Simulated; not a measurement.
# C_Zn (+2) in a 80-atom cell of CaZnC2O6 (R-3)

Wanted: the geometry of C_Zn at charge +2 in CaZnC2O6 (R-3), and the states that it brings. We take a cell of 80 host atoms with 1 Zn taken out and 1 C put in.

Program: an electronic-structure code. Level of theory: plane-wave PAW DFT, PBEsol; relaxation and single points of a defect supercell at fixed charge in a uniform background. Results are calculated unless marked as measured.

**1. The starting structure**

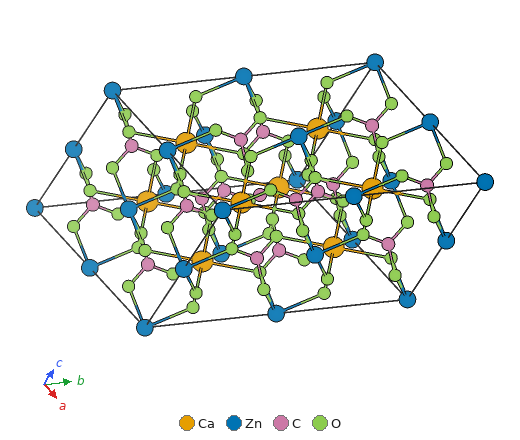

The cell as given, slightly off an axis (calcium orange, zinc blue, carbon pink, oxygen green). Bonds to atoms that aren't drawn are left out. Some periodic images of atoms are drawn too.

The cell holds 80 atoms: 8 Ca, 7 Zn, 17 C and 48 O. Its edges and angles: a = 11.991 Å, b = 11.991 Å, c = 11.991 Å, α = 47.3°, β = 47.3°, γ = 47.3°. It derives from CaZnC2O6 (space group R-3). Nearest the centre at fractional (0.250, 0.250, 0.750): C12 at 0.00 Å, O15 at 2.10 Å, O19 at 2.10 Å, O18 at 2.10 Å, O20 at 2.10 Å, O17 at 2.10 Å, O16 at 2.10 Å, C34 at 3.03 Å. The cell carries charge +2.

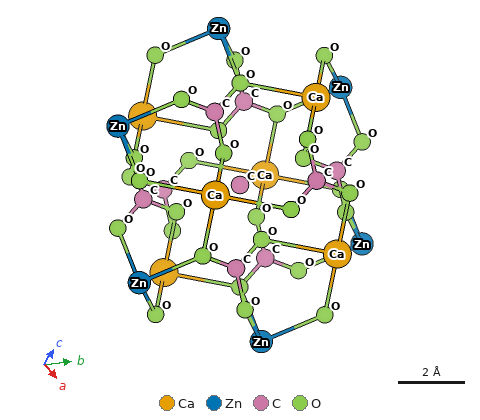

The atoms within 5 Å of the centre.

The host's dielectric constants go in as inputs: (3.38, 3.38, 2.61) for the electrons alone, (10.54, 10.54, 8.61) with the ions, from a response run on this crystal (DFPT, PBEsol) at that run's own cell.

The cell's shortest repeat is 9.6 Å.

The total moment is held at 2 μB.

**2. Relaxing the atoms, PBEsol**

Random displacements of about 0.05 Å break the site symmetry at the start, so that the relaxation can reach a distorted minimum if there is one. Forces are taken at one point at (¼, ¼, ¼). The cell holds 2 electrons fewer than the neutral one, with a uniform background that keeps it neutral on the whole. The moment is locked at 2 μB to get this spin state; other moments, where tried, are runs of their own.

The input, qp2_M2.relax/input.yaml:

```yaml
crystal:
  lattice:
    - [4.80970327, 2.77688344, 10.62710257]
    - [-4.80970327, 2.77688344, 10.62710257]
    - [0.0, -5.55376699, 10.62710255]
  atoms:
    - { symbol: Ca, position: [0.0, 0.0, 0.0] }
    - { symbol: Zn, position: [0.25, 0.25, 0.25] }
    - { symbol: C, position: [0.37886208, 0.37886208, 0.37886208] }
    - { symbol: C, position: [0.12113792, 0.12113792, 0.12113792] }
    - { symbol: O, position: [0.36525568, 0.01819241, 0.25096024] }
    - { symbol: O, position: [0.25096024, 0.36525568, 0.01819241] }
    - { symbol: O, position: [0.01819241, 0.25096024, 0.36525568] }
    - { symbol: O, position: [0.13474432, 0.48180759, 0.24903976] }
    - { symbol: O, position: [0.24903976, 0.13474432, 0.48180759] }
    - { symbol: O, position: [0.48180759, 0.24903976, 0.13474432] }
    - { symbol: Ca, position: [0.0, 0.0, 0.5] }
    - { symbol: C, position: [0.25, 0.25, 0.75] }
    - { symbol: C, position: [0.37886208, 0.37886208, 0.87886208] }
    - { symbol: C, position: [0.12113792, 0.12113792, 0.62113792] }
    - { symbol: O, position: [0.36525568, 0.01819241, 0.75096024] }
    - { symbol: O, position: [0.25096024, 0.36525568, 0.51819241] }
    - { symbol: O, position: [0.01819241, 0.25096024, 0.86525568] }
    - { symbol: O, position: [0.13474432, 0.48180759, 0.74903976] }
    - { symbol: O, position: [0.24903976, 0.13474432, 0.98180759] }
    - { symbol: O, position: [0.48180759, 0.24903976, 0.63474432] }
    - { symbol: Ca, position: [0.0, 0.5, 0.0] }
    - { symbol: Zn, position: [0.25, 0.75, 0.25] }
    - { symbol: C, position: [0.37886208, 0.87886208, 0.37886208] }
    - { symbol: C, position: [0.12113792, 0.62113792, 0.12113792] }
    - { symbol: O, position: [0.36525568, 0.51819241, 0.25096024] }
    - { symbol: O, position: [0.25096024, 0.86525568, 0.01819241] }
    - { symbol: O, position: [0.01819241, 0.75096024, 0.36525568] }
    - { symbol: O, position: [0.13474432, 0.98180759, 0.24903976] }
    - { symbol: O, position: [0.24903976, 0.63474432, 0.48180759] }
    - { symbol: O, position: [0.48180759, 0.74903976, 0.13474432] }
    - { symbol: Ca, position: [0.0, 0.5, 0.5] }
    - { symbol: Zn, position: [0.25, 0.75, 0.75] }
    - { symbol: C, position: [0.37886208, 0.87886208, 0.87886208] }
    - { symbol: C, position: [0.12113792, 0.62113792, 0.62113792] }
    - { symbol: O, position: [0.36525568, 0.51819241, 0.75096024] }
    - { symbol: O, position: [0.25096024, 0.86525568, 0.51819241] }
    - { symbol: O, position: [0.01819241, 0.75096024, 0.86525568] }
    - { symbol: O, position: [0.13474432, 0.98180759, 0.74903976] }
    - { symbol: O, position: [0.24903976, 0.63474432, 0.98180759] }
    - { symbol: O, position: [0.48180759, 0.74903976, 0.63474432] }
    - { symbol: Ca, position: [0.5, 0.0, 0.0] }
    - { symbol: Zn, position: [0.75, 0.25, 0.25] }
    - { symbol: C, position: [0.87886208, 0.37886208, 0.37886208] }
    - { symbol: C, position: [0.62113792, 0.12113792, 0.12113792] }
    - { symbol: O, position: [0.86525568, 0.01819241, 0.25096024] }
    - { symbol: O, position: [0.75096024, 0.36525568, 0.01819241] }
    - { symbol: O, position: [0.51819241, 0.25096024, 0.36525568] }
    - { symbol: O, position: [0.63474432, 0.48180759, 0.24903976] }
    - { symbol: O, position: [0.74903976, 0.13474432, 0.48180759] }
    - { symbol: O, position: [0.98180759, 0.24903976, 0.13474432] }
    - { symbol: Ca, position: [0.5, 0.0, 0.5] }
    - { symbol: Zn, position: [0.75, 0.25, 0.75] }
    - { symbol: C, position: [0.87886208, 0.37886208, 0.87886208] }
    - { symbol: C, position: [0.62113792, 0.12113792, 0.62113792] }
    - { symbol: O, position: [0.86525568, 0.01819241, 0.75096024] }
    - { symbol: O, position: [0.75096024, 0.36525568, 0.51819241] }
    - { symbol: O, position: [0.51819241, 0.25096024, 0.86525568] }
    - { symbol: O, position: [0.63474432, 0.48180759, 0.74903976] }
    - { symbol: O, position: [0.74903976, 0.13474432, 0.98180759] }
    - { symbol: O, position: [0.98180759, 0.24903976, 0.63474432] }
    - { symbol: Ca, position: [0.5, 0.5, 0.0] }
    - { symbol: Zn, position: [0.75, 0.75, 0.25] }
    - { symbol: C, position: [0.87886208, 0.87886208, 0.37886208] }
    - { symbol: C, position: [0.62113792, 0.62113792, 0.12113792] }
    - { symbol: O, position: [0.86525568, 0.51819241, 0.25096024] }
    - { symbol: O, position: [0.75096024, 0.86525568, 0.01819241] }
    - { symbol: O, position: [0.51819241, 0.75096024, 0.36525568] }
    - { symbol: O, position: [0.63474432, 0.98180759, 0.24903976] }
    - { symbol: O, position: [0.74903976, 0.63474432, 0.48180759] }
    - { symbol: O, position: [0.98180759, 0.74903976, 0.13474432] }
    - { symbol: Ca, position: [0.5, 0.5, 0.5] }
    - { symbol: Zn, position: [0.75, 0.75, 0.75] }
    - { symbol: C, position: [0.87886208, 0.87886208, 0.87886208] }
    - { symbol: C, position: [0.62113792, 0.62113792, 0.62113792] }
    - { symbol: O, position: [0.86525568, 0.51819241, 0.75096024] }
    - { symbol: O, position: [0.75096024, 0.86525568, 0.51819241] }
    - { symbol: O, position: [0.51819241, 0.75096024, 0.86525568] }
    - { symbol: O, position: [0.63474432, 0.98180759, 0.74903976] }
    - { symbol: O, position: [0.74903976, 0.63474432, 0.98180759] }
    - { symbol: O, position: [0.98180759, 0.74903976, 0.63474432] }
  host:
    repeats: [2, 2, 2]
    atoms:
      - { symbol: Ca, position: [0.0, 0.0, 0.0] }
      - { symbol: Zn, position: [0.5, 0.5, 0.5] }
      # ... 8 more atoms of the perfect host
total_charge: 2
basis:
  ecutwfc: 420
  xc_grid: 2
hamiltonian:
  xc: pbesol
kpoints:
  mp_grid: { grid: [1, 1, 1], shift: [0.25, 0.25, 0.25] }
magnetization:
  spin_polarized: true
  initial_magnetization: 2
  spin_locking: { lock_magnetization: hard }
scf:
  occupations: { method: fixed }
  max_iter: 60
output:
  forces: true
  charged_corrections:
    epsilon: [3.38, 3.38, 2.61]
    static_epsilon: [10.54, 10.54, 8.61]
    defect_position: [0.25, 0.25, 0.75]
relax:
  f_tol: 0.02
  max_steps: 80
  random_displacement: { amplitude: 0.05, seed: 1661 }
checkpoint:
  write: "../qp2_M2.relax.run"
  compress: false
  write_wavefunctions: true
  write_every: 100000
```

Launch:

```bash
dft run input.yaml --threads 4 --pin off --max-ram 7536MiB --backend cpu --events-out ev --progress --plain --runs-dir out
```

Numbers of over 12 decimals in the logs are rounded to 6 here.

The program printed:

```text
[... repeated set-up lines and file paths are left out, and long positions are rounded to six places ...]
Engine: dft, x86_64-unknown-linux-gnu
Pseudopotentials: kind: paw
Pseudopotential: Ca, paw, valence charge 10, recommended cutoff 420 eV (normal), Ca.paw
Pseudopotential: Zn, paw, valence charge 12, recommended cutoff 420 eV (normal), Zn.paw
Pseudopotential: C, paw, valence charge 4, recommended cutoff 420 eV (normal), C.paw
Pseudopotential: O, paw, valence charge 6, recommended cutoff 420 eV (normal), O.paw
Functional definition: PBEsol
  exchange = pbesol_x
  correlation = pbesol_c
Crystal: 80 atoms, lattice volume = 851.613 Å³
Basis set: ecut = 420 eV, 16631 PW (Γ), exchange–correlation on 162×162×162 points (8 copies of the dense FFT grid, shifted against one another)
Bands: 340, of which v1, the nominal top of the filled ones, is band 259 counted from 1 (258 counted from 0)
Symmetry: 1 space group operations
k-points: 1
Non-local potential: Ca, projectors of the file, l = 0: 3, l = 1: 2, l = 2: 2
Non-local potential: Zn, projectors of the file, l = 0: 2, l = 1: 2, l = 2: 3, l = 3: 1
Non-local potential: C, projectors of the file, l = 0: 2, l = 1: 2, l = 2: 1
Non-local potential: O, projectors of the file, l = 0: 2, l = 1: 2, l = 2: 1
PAW form: soft (Blöchl's): semilocal exchange-correlation on the pseudo side does not see the compensation charge
PAW frozen core: Ca, regenerated for the run's functional, and the local potential with it (the file was generated under x = pbe(κ = 0.804, μ = 0.219515), c = pbe(β = 0.066725))
PAW frozen core: Zn, regenerated for the run's functional, and the local potential with it (the file was generated under x = pbe(κ = 0.804, μ = 0.219515), c = pbe(β = 0.066725))
PAW frozen core: C, regenerated for the run's functional, and the local potential with it (the file was generated under x = pbe(κ = 0.804, μ = 0.219515), c = pbe(β = 0.066725))
PAW frozen core: O, regenerated for the run's functional, and the local potential with it (the file was generated under x = pbe(κ = 0.804, μ = 0.219515), c = pbe(β = 0.066725))
PAW one-centre angular grid: Ca, 110 points (default); XC on 64 Gauss nodes
PAW one-centre angular grid: Zn, 590 points (default); XC on 64 Gauss nodes
PAW one-centre angular grid: C, 110 points (default); XC on 64 Gauss nodes
PAW one-centre angular grid: O, 110 points (default); XC on 64 Gauss nodes
Initial density: superposition of atomic densities (chi_scale 0.1, normalization cell, long waves kept (reshape's long-wave potential 0.44 eV rms))
Starting moments: Σ|m| = 2 μB on 80 of 80 sites
Initial wavefunctions: pseudopotential atomic-orbital guess
Functional: x = pbesol(κ = 0.804, μ = 0.123457), c = pbesol(β = 0.046)
[...]
Absolute magnetization: 2.1771 μB (∫|ρ↑−ρ↓|, with the PAW one-centre terms)
Spin contamination: 0.0032 ħ² per cell (⟨S²⟩ above its minimum at these occupations)
Per-site moments (μB) at R_I (Å): [(7.291742610876243e-5, 0.959032), (0.016627, 0.850937), (-0.000279133, 0.527655), [... 77 left out ...]
Free energy (F): -68463.641717 eV
Harris-Foulkes:  -68463.641720 eV  (|F-HF|=2.85e-6)
Internal energy: -68463.641717 eV  (E = F + TS)
E sigma→0 (E₀):  -68463.641717 eV
Fermi energy:    5.708822 (↑ 5.930832, ↓ 5.484411) eV
--- Per-component energies (eV) ---
  E_band       = -2056.012379
  E_kinetic    = 13032.687877
  E_local      = -38504.172331  (includes V_loc(G=0)·N_el)
  E_nonlocal   = 7663.951394
  E_hartree    = 14057.238360
  E_xc         = -6280.720295
  E_vxc        = -7142.967238  (∫ρ·V_xc dr)
  E_paw        = -28226.756270  (= ΣΔE_a)
  E_vpaw       = -5220.103435  (= ΣTr[D̂ρ^β])
  E_aug_tail   = 0.115750  (compensation charges beyond the density's cutoff)
  E_ewald      = -30214.570570
  E_core_change = 8.584367  (= ΣΔE_core)
  E_smearing   = -0.000000  (= −TS)
  E_closure    = 0.000000  (closes the sum)
  E_deformation_potential = 28.064257  (in the stress; not in F)
  Σ components = -68463.641717   (vs F -68463.641717, Δ=0.00e0)
--- Forces (eV/Å), atoms counted from 1 ---
  atom   1  Ca     0.09621261    -0.08625112    -0.09243082
  atom   2  Zn     0.01883218     0.11330569    -0.29269082
  atom   3  C      0.84518443     0.78273266     0.08222156
  [... 8 atoms left out ...]
  atom  12  C     -1.90495694     0.03525887    -0.15688533
  [... 2 atoms left out ...]
  atom  15  O      0.61367330    -0.49726295    -0.37185688
  atom  16  O     -0.27052303    -0.97780391     0.03893726
  atom  17  O      0.92906218     0.91995483     0.72529112
  atom  18  O      1.38636776    -0.58279770    -0.93841062
  atom  19  O     -0.05321348    -0.46513594     0.19626181
  atom  20  O      0.51491409     0.18159619     0.30329559
  [... 32 atoms left out ...]
  atom  53  C     -1.35703730    -0.39748668    -0.27829990
  atom  54  C     -0.35464363    -0.22772910     0.17867501
  [... 26 atoms left out ...]
  max |Σ_I F_I| component: 3.69e-4 eV/Å
--- Charged-cell corrections in eV (Makov–Payne, q = +2.000 e, ε = [10.540, 10.540, 8.610]) ---
  F (periodic)     = -68463.641717  (uncorrected; the corrections below are reported, never added to it)
  E_corr1          = +0.859934  (monopole, q²α_M/2ε̄L, of the cell on which ε is isotropic)
  F Makov-Payne    = -68462.781783  (F + E_corr1; no measured alignment; for a localised charge, not one spread in a band: unchecked)
  no potential alignment in this run, which stands beside a crystal: run the host's input off dft write-host-input, and read the two finished runs by dft place-levels (neither reads a slab, a wire or a sheet, whose cell leaves a vacuum)
--- Band table (eV) ---
  k-point 0 ↑: bands = ["-32.7219", "-32.5737", "-32.5397", "-32.5393", [... 332 left out ...] "15.6730", "15.8171", "15.9405", "16.1855"]
  k-point 0 ↓: bands = ["-32.7208", "-32.5727", "-32.5393", "-32.5381", [... 332 left out ...] "15.6893", "15.8273", "15.9575", "16.1774"]
End of that report.
Error: did not converge after 60 iterations: dr2 = 6.54e-2 (threshold 1.00e-4), under the density mixer `msr1`, which `scf.mixing.algorithm: auto` chose by the deck's other keys (type `scf.mixing.algorithm: msr1` to keep it); [...]
[key lines of the parts left out:]
Magnetization: 2.0000 μB (260.0000 up, 258.0000 down)
```

Wall time 2.7 min (4 threads of Intel Xeon 6975P-C (Granite Rapids), shared host); peak memory 2.9 GiB.

No converged result was reached; the numbers in the log don't describe the system.

The program's message: “Error: did not converge after 60 iterations: dr2 = 6.54e-2 (threshold 1.00e-4), under the density mixer `msr1`, which `scf.mixing.algorithm: auto` chose by the deck's other keys (type `scf.mixing.algo …”

(Continued in part 2 of 3.)

[Logs are printed without paths, hosts, clocks, repeated set-up lines and the standing remarks that a program may print on its own settings, such as how far it seeks lower states.]

[Hosts, paths, dates, database ids (printed as entryN), source tags and the programs' standing remarks are cut or masked in the printed files.]

[A defect's name tells the site on which it was built; relaxed atoms can leave that site.]

[For some hosts the program warned that the k-mesh of the response run may be too coarse for force constants and the static dielectric constant; such warnings are not shown here.]
